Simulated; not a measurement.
# Optical absorption of LiBr by r²SCAN, LDA and PBE

LiBr (space group Fm3̄m, No. 225); a = 5.501 Å. The same cell was run with r²SCAN, LDA and PBE on 8 × 8 × 8 k-points, from independent transitions between the bands. The plot shows ε₂.

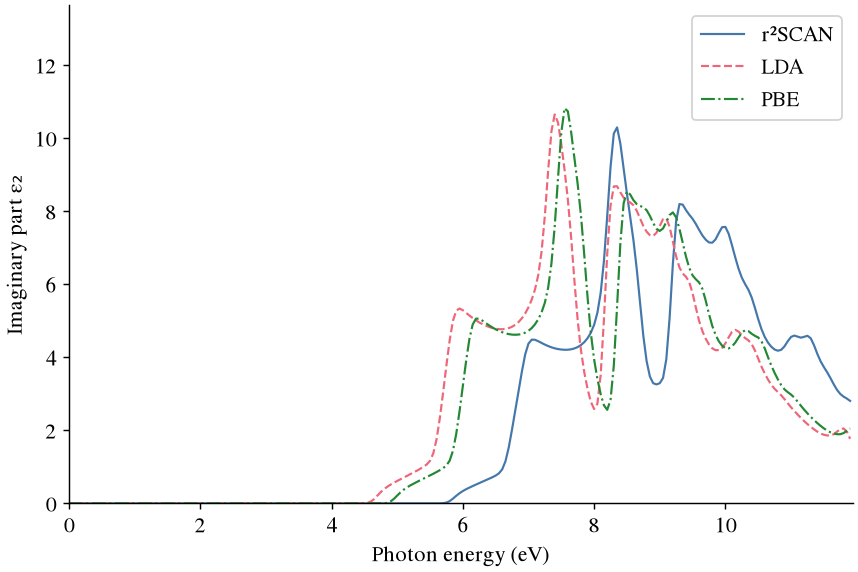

| functional | smallest vertical gap (eV) | ε∞ | one peak of ε₂ (eV) |
| --- | --- | --- | --- |
| r²SCAN | 5.82 | 3.38 | 8.3 |
| LDA | 4.64 | 3.89 | 7.4 |
| PBE | 4.94 | 3.73 | 7.6 |

r²SCAN opens the widest vertical gap, 5.82 eV, 1.18 eV more than LDA, and has the lowest ε∞. Small bumps can be left over from the k-mesh. No excitons are included, and in a crystal with so wide a gap they dominate the measured onset. Local fields are left out. All of these functionals as a rule give too small a gap.

Unless a measurement is named, the values are calculated.

Measured cost of the runs behind these results (SCF and optical response, LiBr, 2 atoms, k-mesh 7×7×7, dense mesh 8×8×8), all on 4 threads of Intel Xeon Platinum 8259CL at 2.50GHz (Skylake/Cascade Lake), shared host:

| level | cutoff | wall time |
| --- | --- | --- |
| PBE | 420 eV | 2.9 s |
| LDA | 420 eV | 2.8 s |
| r2SCAN | 500 eV | 4.7 s |
